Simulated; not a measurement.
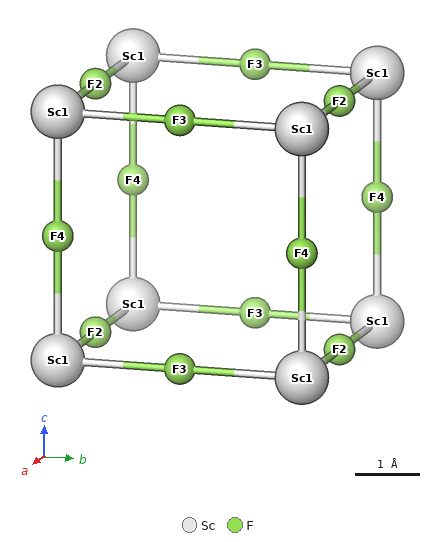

**Figure 1.** The structure as given in the input (ball-and-stick view of the cell of the calculation, seen slightly off an axis; atoms are numbered from 1 in the order of the input). An atom can appear more than once, as a periodic image. Near neighbours in the periodic cell (some may lie outside the picture): Sc has 6 F at 2.01 Å; F has 2 Sc at 2.01 Å.

**Wannier-function calculation of ScF3**

The run: Wannier-function calculation of ScF3 (Pm-3m, 4 atoms in the cell). Method and program: maximally localised Wannier functions of r2SCAN bands, plane waves, PAW, no spin polarisation.

The structure derives from an entry of the Crystallography Open Database. The geometry comes from this level: r2SCAN. It belongs to a series of runs on one base structure; here: metal d and anion p. Figures and captions count atoms from 1; the log counts them from 0 in places.

Output
```
scf.n_extra_bands = 6 over 16 filled bands (N_el = 32.0): the run solves 22 bands
Engine: dft, aarch64-unknown-linux-gnu
Pseudopotentials: kind: paw
Pseudopotential: Sc, paw, valence charge 11, recommended cutoff 500 eV (meta_gga), Sc.paw
Pseudopotential: F, paw, valence charge 7, recommended cutoff 500 eV (meta_gga), F.paw
Functional definition: r2SCAN
  parameter k0 = 0.174
  parameter k1 = 0.065
  parameter a1 = 4.9479
  exchange = r2scan_x(k0 = k0, k1 = k1, a1 = a1)
  correlation = r2scan_c
Crystal: 4 atoms, lattice volume = 65.439 Å³
Basis set: ecut = 500 eV, 1647 PW (Γ), exchange–correlation on 120×120×120 points (64 copies of the dense FFT grid, shifted against one another)
Bands: 22, of which v1, the nominal top of the filled ones, is band 16 counted from 1 (15 counted from 0)
Symmetry: 48 space group operations
Space group: Pm-3m (ITA 221), of the structure as read, at distance tolerance 4.0e-5 Å
k-points: 20 of 216
Non-local potential: Sc, projectors of the file, l = 0: 3, l = 1: 2, l = 2: 3, l = 3: 1
Non-local potential: F, projectors of the file, l = 0: 2, l = 1: 2, l = 2: 1
PAW form: soft (Blöchl's): semilocal exchange-correlation on the pseudo side does not see the compensation charge
PAW frozen core: Sc, regenerated for the run's functional (the file was generated under x = pbe(κ = 0.804, μ = 0.2195149727645171), c = pbe(β = 0.06672455060314922))
PAW frozen core: F, regenerated for the run's functional (the file was generated under x = pbe(κ = 0.804, μ = 0.2195149727645171), c = pbe(β = 0.06672455060314922))
PAW one-centre angular grid: Sc, 590 points (default); XC on 160 Gauss nodes
PAW one-centre angular grid: F, 302 points (default); XC on 160 Gauss nodes
Initial density: superposition of atomic densities (neutral atoms: chi_scale 0, normalization atom), corrected by the library's trained network
Initial wavefunctions: pseudopotential atomic-orbital guess
Functional: x = r2scan, c = r2scan; τ floored in thin density (d = 2e-4 eV/Å³)
SCF iter   1: F=—  HF=-4578.163761 eV  |F-HF|=—  |Δ(HF+E_count)|=         —  Δρ=1.31e-2  dr2=1.12e-1  dr2_τ=1.19e-1  ethr=1.77e-3  ⟨swp⟩=4.0  Hψ=1786  notcnv=0  defer=59
preconditioner: auto → Resta (q_TF=auto, 2.422 Å⁻¹)  ε∞=2.7  [insulator: Δε(μ)=7.521 eV  Ē_g=19.448 eV  n_scr=18 (ndim 8)  ℏωp=25.1 eV  f_vac=0.293  ε∞_Penn≈2.7]
SCF iter   2: F=—  HF=-4578.202857 eV  |F-HF|=—  |Δ(HF+E_count)|=   3.91e-2  Δρ=5.37e-3  dr2=6.11e-3  dr2_τ=2.78e-3  ethr=3.51e-4  ⟨swp⟩=2.1  Hψ=893  notcnv=0  defer=57
SCF iter   3: F=—  HF=-4578.202104 eV  |F-HF|=—  |Δ(HF+E_count)|=   7.53e-4  Δρ=2.01e-3  dr2=1.43e-3  dr2_τ=2.35e-4  ethr=1.91e-5  ⟨swp⟩=3.0  Hψ=753  notcnv=0  defer=73
SCF iter   4: F=—  HF=-4578.201900 eV  |F-HF|=—  |Δ(HF+E_count)|=   2.04e-4  Δρ=3.47e-4  dr2=3.21e-5  dr2_τ=1.08e-5  ethr=4.48e-6  ⟨swp⟩=2.1  Hψ=725  notcnv=0  defer=73
SCF iter   5: F=—  HF=-4578.201920 eV  |F-HF|=—  |Δ(HF+E_count)|=   1.97e-5  Δρ=4.14e-5  dr2=9.84e-7  dr2_τ=1.48e-7  ethr=1.00e-7  ⟨swp⟩=2.0  Hψ=776  notcnv=0  defer=72
SCF iter   6: F=-4578.201922 eV  HF=-4578.201922 eV  |F-HF|=1.35e-7  |Δ(HF+E_count)|=   1.93e-6  Δρ=1.11e-5  dr2=9.14e-8  dr2_τ=6.27e-9  ethr=3.13e-10  ⟨swp⟩=7.8  Hψ=1720  notcnv=0
SCF 1 converged in 6 iterations: F = -4578.201922 eV  dr2 = 9.14e-8
  greatest PAW one-centre occupation: 0.998 electrons in one spin orbital (limit 2), on the Sc atom at site 0 (counted from 0), in its partial waves of l = 0
```

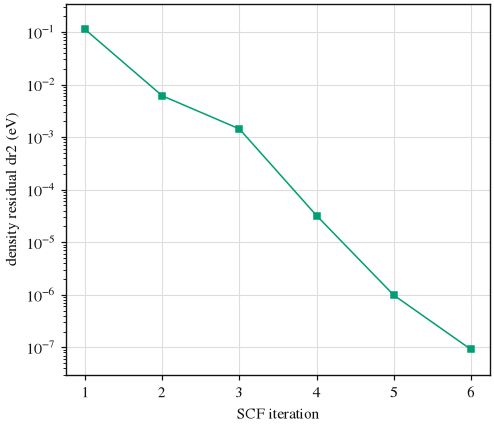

**Figure 2.** Convergence of the self-consistent field: density residual dr2 against the SCF iteration. The residual falls at every step.

```
NSCF: frozen V_eff on 62 k-points
NSCF: frozen V_eff on 13 k-points
the Wannier pass solved 13 of the 64 points of its mesh, and has the states at the others by symmetry: states obtained by the crystal's operations at points that were solved too leave a residual of 3.31e-13 eV (read by the count's bands and the next), within 4.17e-6 eV
NSCF: frozen V_eff on 13 k-points
the Wannier pass solved 13 of the 64 points of its mesh, and has the states at the others by symmetry: states obtained by the crystal's operations at points that were solved too leave a residual of 3.57e-13 eV (read by the count's bands and the next), within 4.17e-6 eV
SCF converged after 6 iterations
Free energy (F): -4578.201922 eV
Harris-Foulkes:  -4578.201922 eV  (|F-HF|=1.35e-7)
Internal energy: -4578.201922 eV  (E = F + TS)
E sigma→0 (E₀):  -4578.201922 eV
Fermi energy:    -0.902033 eV
--- Per-component energies (eV) ---
  E_band       = -425.291883
  E_kinetic    = 886.602313
  E_local      = -3385.416709  (includes V_loc(G=0)·N_el)
  E_nonlocal   = 293.671911
  E_hartree    = 1281.967025
  E_xc         = -339.751793
  E_vxc        = -493.394941  (∫ρ·V_xc dr)
  E_paw        = -1571.200294  (= ΣΔE_a)
  E_vpaw       = -326.308612  (= ΣTr[D̂ρ^β])
  E_aug_tail   = 0.003322  (compensation charges beyond the density's cutoff)
  E_vtau       = 35.616912  (kinetic-family band-sum trace: ∫τ·v_τ [+ j·A + Jᵃ·Aᵃ] dr)
  E_ewald      = -1743.745031
  E_core_change = -0.332666  (= ΣΔE_core)
  E_smearing   = -0.000000  (= −TS)
  E_closure    = -0.000000  (closes the sum)
  Σ components = -4578.201922   (vs F -4578.201922, Δ=0.00e0)
--- Band table (eV; the first three rows and the last of 20) ---
  k-point 0: bands = ["-48.5723", "-26.2302", "-26.2302", "-26.2302", "-22.0617", "-21.8141", "-21.8141", "-2.6026", "-2.6026", "-2.6026", "-1.4721", "-1.4721", "-1.4721", "-1.4217", "-1.4217", "-1.4217", "6.0828", "6.0828", "6.0828", "7.6968", "7.7223", "7.7223"]
  k-point 1: bands = ["-48.5712", "-26.3632", "-26.2292", "-26.2292", "-22.0074", "-21.8130", "-21.6338", "-2.8712", "-2.5702", "-2.5702", "-1.6848", "-1.5772", "-1.5772", "-1.5006", "-1.4359", "-1.4359", "6.0920", "6.2924", "6.2924", "7.7288", "7.9806", "8.2632"]
  k-point 2: bands = ["-48.5690", "-26.5994", "-26.2272", "-26.2272", "-21.9797", "-21.8107", "-21.2141", "-3.5281", "-2.4774", "-2.4774", "-1.9919", "-1.8346", "-1.8346", "-1.5570", "-1.4344", "-1.4344", "6.1105", "6.7115", "6.7115", "7.7413", "8.6346", "9.3590"]
  k-point 19: bands = ["-48.5588", "-26.6957", "-26.6957", "-26.6957", "-20.9952", "-20.9952", "-20.9952", "-3.9169", "-3.8250", "-3.8250", "-3.0662", "-3.0662", "-3.0662", "-0.9020", "-0.9020", "-0.9020", "7.6086", "7.6086", "7.6086", "10.5094", "10.5094", "11.5514"]
Wannier search: line search 1 of at most 3000: gauge-dependent spread (as the search counts it) 0.0908184 Å², largest recent change 2.1e-1 Å² and fall left 2.1e-5 Å² against conv_tol 1.0e-8 Å², 0 stops escaped
```

File rho_z.tsv
```
# z_ang	rho[e/angstrom^3]
# format = dft-planar-average/11
# lattice	4.029756005	0.000000000	0.000000000
# lattice	0.000000000	4.029756005	0.000000000
# lattice	0.000000000	0.000000000	4.029756005
# sites	4
# site	21	0.000000000	0.000000000	0.000000000
# site	9	2.014878003	0.000000000	0.000000000
# site	9	0.000000000	2.014878003	0.000000000
# site	9	0.000000000	0.000000000	2.014878003
0.000000	1.652404e0
0.134325	1.533834e0
0.268650	1.222743e0
0.402976	8.389813e-1
0.537301	5.096132e-1
0.671626	2.887358e-1
0.805951	1.620755e-1
0.940276	9.997330e-2
1.074602	7.733554e-2
1.208927	8.015939e-2
1.343252	1.061703e-1
1.477577	1.620670e-1
1.611902	2.591627e-1
1.746228	3.878306e-1
1.880553	5.042392e-1
2.014878	5.519204e-1
2.149203	5.042392e-1
2.283528	3.878306e-1
2.417854	2.591627e-1
2.552179	1.620670e-1
2.686504	1.061703e-1
2.820829	8.015939e-2
2.955154	7.733554e-2
3.089480	9.997330e-2
3.223805	1.620755e-1
3.358130	2.887358e-1
3.492455	5.096132e-1
3.626780	8.389813e-1
3.761106	1.222743e0
3.895431	1.533834e0
```

File v_z.tsv
```
# z_ang	v_es[eV]	v_tot[eV]
# format = dft-planar-average/11
# xc	r2scan
# density_cutoff_ev	2000
# datasets	Sc=:simpson_from_first_knot:soft:shift=0	F=:simpson_from_first_knot:soft:shift=0
# lattice	4.029756005	0.000000000	0.000000000
# lattice	0.000000000	4.029756005	0.000000000
# lattice	0.000000000	0.000000000	4.029756005
# sites	4
# site	21	0.000000000	0.000000000	0.000000000
# site	9	2.014878003	0.000000000	0.000000000
# site	9	0.000000000	2.014878003	0.000000000
# site	9	0.000000000	0.000000000	2.014878003
0.000000	-8.928111e0	-2.305153e1
0.134325	-8.274082e0	-2.221355e1
0.268650	-6.347105e0	-1.964940e1
0.402976	-3.461137e0	-1.559953e1
0.537301	-1.589509e-1	-1.073530e1
0.671626	2.816559e0	-6.032594e0
0.805951	4.538684e0	-2.727354e0
0.940276	5.626050e0	-6.449238e-1
1.074602	6.506960e0	9.818122e-1
1.208927	7.119837e0	1.882879e0
1.343252	7.349814e0	1.711172e0
1.477577	6.910307e0	8.567153e-1
1.611902	6.238883e0	-1.731983e-1
1.746228	5.604322e0	-1.113459e0
1.880553	5.188501e0	-1.760082e0
2.014878	5.052680e0	-1.996372e0
2.149203	5.188501e0	-1.760082e0
2.283528	5.604322e0	-1.113459e0
2.417854	6.238883e0	-1.731983e-1
2.552179	6.910307e0	8.567153e-1
2.686504	7.349814e0	1.711172e0
2.820829	7.119837e0	1.882879e0
2.955154	6.506960e0	9.818122e-1
3.089480	5.626050e0	-6.449238e-1
3.223805	4.538684e0	-2.727354e0
3.358130	2.816559e0	-6.032594e0
3.492455	-1.589509e-1	-1.073530e1
3.626780	-3.461137e0	-1.559953e1
3.761106	-6.347105e0	-1.964940e1
3.895431	-8.274082e0	-2.221355e1
```

File wannier.spreads.toml
```
omega_i_ang2 = 8.97631056780584
omega_d_ang2 = 0.00000000000000000000000003248594537102042
omega_od_ang2 = 0.09077963599229721
omega_total_ang2 = 9.067090203798136
least_projectability = 0.695436620201867
b_vectors_match_mmn = true
n_iter = 7
converged = true
rejected_fitted_steps = 0

[[wannier]]
r = [0.0000000000000026161671196998627, 2.0148780026999997, -0.0000000000000004305229386819619]
spread = 0.5035425729755669

[[wannier]]
r = [2.0148780026999984, 0.0000000000000047841030697812126, 0.000000000000011580615557541074]
spread = 0.5035425729871035

[[wannier]]
r = [0.000000000000008247779527152638, -0.000000000000011740643439835614, 2.0148780026999975]
spread = 0.5035430204805706

[[wannier]]
r = [0.0000000000000018056376984706337, 0.0000000000000011407057269455027, 2.014878002699998]
spread = 0.5035430204843472

[[wannier]]
r = [0.00000000000000015717013676932897, 2.0148780027000046, -0.0000000000000017439940497009667]
spread = 0.5035430838566084

[[wannier]]
r = [2.0148780027000015, 0.0000000000000018349313706466224, 0.000000000000008610317642231838]
spread = 0.5035430838584718

[[wannier]]
r = [0.000000000000006291152131007492, 2.014878002700009, 0.000000000000004996373754692504]
spread = 0.561846269549136

[[wannier]]
r = [2.014878002700004, -0.000000000000002610190474232434, 0.00000000000000082980771201095]
spread = 0.5618462695708253

[[wannier]]
r = [0.0000000000000038595838620144995, 0.000000000000002748486947410303, 2.0148780027000037]
spread = 0.5618542818000831

[[wannier]]
r = [-0.0000000000000026658306535458596, -0.000000000000004287849310537086, 0.000000000000006260241346129885]
spread = 0.8448829017180781

[[wannier]]
r = [-0.0000000000000007090138311835588, 0.000000000000000477605870776613, 0.0000000000000018310461393207607]
spread = 0.8448829017828726

[[wannier]]
r = [-0.000000000000007804134287778468, 0.000000000000008758756902199043, 0.0000000000000010686215322362234]
spread = 0.8448832240128713

[[wannier]]
r = [0.00000000000000967043748904107, 0.000000000000010022376333944547, 0.000000000000007959868680960347]
spread = 0.9127995104609857

[[wannier]]
r = [-0.000000000000007465329917503372, -0.0000000000000012348370600756327, -0.0000000000000020072456281781763]
spread = 0.9128374902602292

[[curvature_check]]
after_line_search = 7
omega_tilde_before_ang2 = 0.09077963599229721
krylov_steps = 18
lowest_ritz_value_ang2 = 5.494293862485116e-9
residual_ang2 = 2.290563709498931e-17
settled = true
outcome = "no-negative-curvature"
```

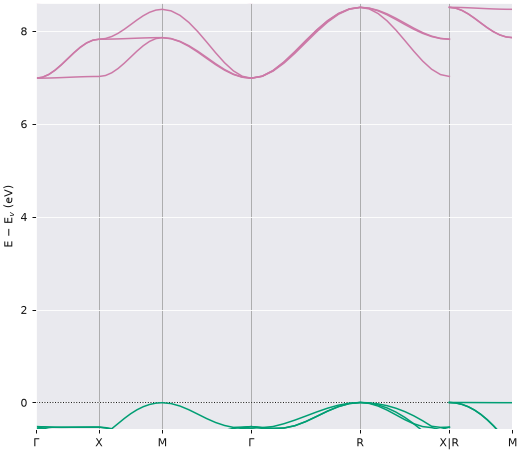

**Figure 3.** Band structure along Γ–X–M–Γ–R–X|R–M, with energies from the valence-band top. There is a gap of 6.98 eV on this path, indirect, from R to Γ.

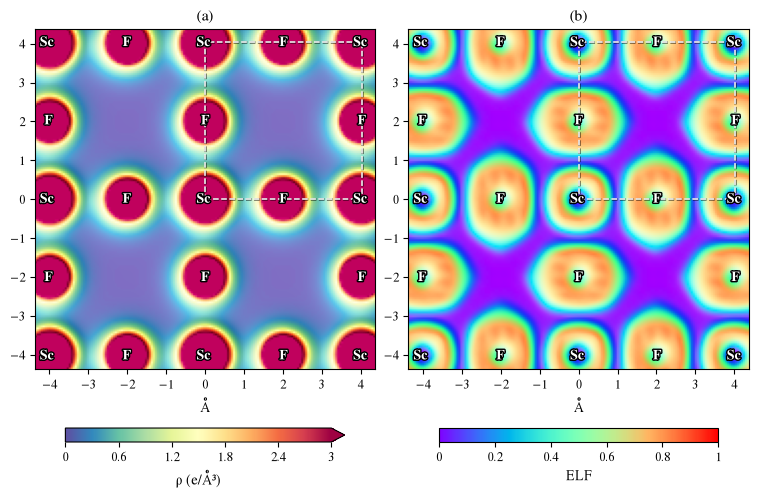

**Figure 4.** (a) valence pseudo-density; (b) ELF on the (010) plane of the conventional cell. Sc–F (2.01 Å): ρ at the midpoint is about 0.52 e/Å³; the ELF peaks at about 0.80 in the valence shell of F, 0.6 Å from its nucleus, and drops to about 0.10 between the two atoms. Away from the nuclei the density in this plane falls to 0.009 e/Å³ at its lowest. The strong features right at Sc lie inside the PAW spheres (semicore, d or f shells) and say nothing about bonding. In a PAW calculation such maps are meaningful between the atoms, not at the nuclei.

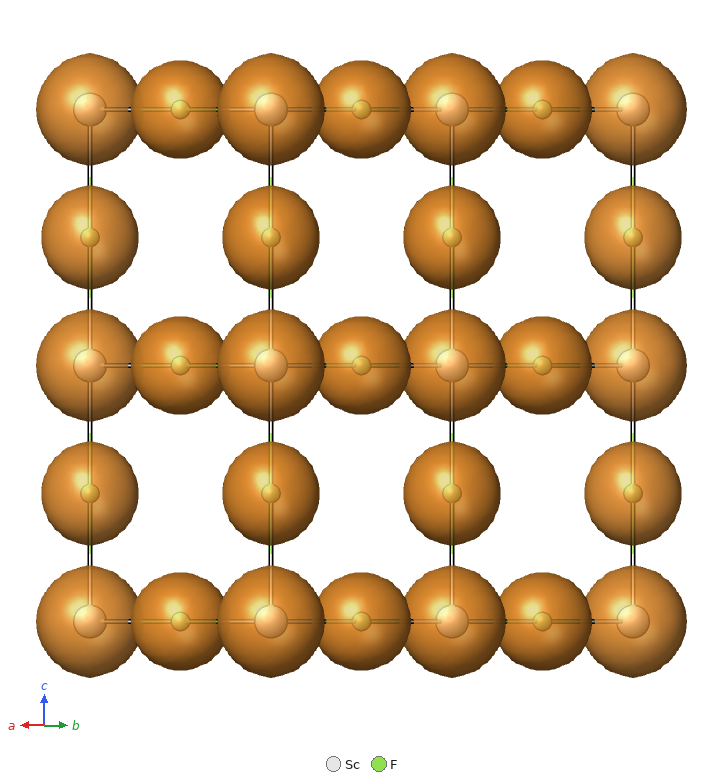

**Figure 5.** Isosurface of the valence charge density (pseudo) at 0.8 e/Å³ (orange), seen along [110]. Sticks mark near contacts. The outline is the cell set on symmetry axes. At this value the density breaks into separate islands; it holds about 80 % of the electrons treated as valence (semicore included). It is pinched off along the Sc–F (2.01 Å) contacts. On the grid the lowest density along these lines, outside the cores, is 0.52 e/Å³ (Sc–F, 2.01 Å).

This output came from the following input.

Input
```yaml
crystal:
  lattice:
    - [4.0297560054, 0.0, 0.0]
    - [0.0, 4.0297560054, 0.0]
    - [0.0, 0.0, 4.0297560054]
  atoms:
    - { symbol: Sc, position: [0.0, 0.0, 0.0] }
    - { symbol: F, position: [0.5, 0.0, 0.0] }
    - { symbol: F, position: [0.0, 0.5, 0.0] }
    - { symbol: F, position: [0.0, 0.0, 0.5] }
kpoints:
  mp_grid: { grid: [6, 6, 6] }
  band_path:
    path:
      - [[0.0, 0.0, 0.0], [1.384370206739e-51, 0.5, 7.965453085439e-36], [0.5, 0.5, -1.433781555379e-34], [0.0, 0.0, 0.0], [0.5, 0.5, 0.5], [1.384370206739e-51, 0.5, 7.965453085439e-36]]
      - [[0.5, 0.5, 0.5], [0.5, 0.5, -1.433781555379e-34]]
    npoints: 10
hamiltonian:
  xc: r2scan
scf:
  occupations: { method: fixed }
  n_extra_bands: 6
output:
  forces: false
  stress: false
  eigenvalues: true
  wannier:
    kmesh: [4, 4, 4]
    projections: [{ species: Sc, l: d, shell: 3 }, { species: F, l: p, shell: 2 }]
    minimise: true
    write_hr: true
    conv_tol: 1.0e-08
    max_iter: 3000
  write_density: true
  write_potential: true
  elf: true
  volumetric_format: npy
```

File wannier.win
```
! dft wannier90 interface
! projections by site (counted from 0) and shell: 0 3D, 1 2P, 2 2P, 3 2P
! states of the run's bands (counted from 1): 8-19, combinations of 20-22
! their least projectability: 0.6954
num_bands = 14
num_wann  = 14
num_iter  = 2000
conv_tol = 1e-8
conv_window = 5
guiding_centres = true
write_hr = true

begin unit_cell_cart
Ang
             4.0297560054                      0.0                      0.0
                      0.0             4.0297560054                      0.0
                      0.0                      0.0             4.0297560054
end unit_cell_cart

begin atoms_frac
Sc                       0.0                      0.0                      0.0
F                        0.5                      0.0                      0.0
F                        0.0                      0.5                      0.0
F                        0.0                      0.0                      0.5
end atoms_frac

mp_grid = 4 4 4
```

Run as:
```bash
dft run input.yaml --threads 4 --pin off --max-ram 3686MiB --backend cpu --events-out ev --progress --plain --runs-dir out
```

Key numbers

| quantity | value |
| --- | --- |
| outcome | converged |
| space group (tolerance 0.01 Å) | Pm-3m (221) |
| electrons treated | 32 |
| free energy | −4578.2019 eV |
| total spread of the Wannier functions | 9.067 Å² |
| Fermi energy | −0.902 eV |
| gap on the k-point mesh | 6.98 eV |
| hardware | 4 threads of Arm Neoverse V2, 24 GiB of memory available, shared host |
| wall time | 2.9 s (CPU time 10 s) |
| peak memory | 0.43 GiB |
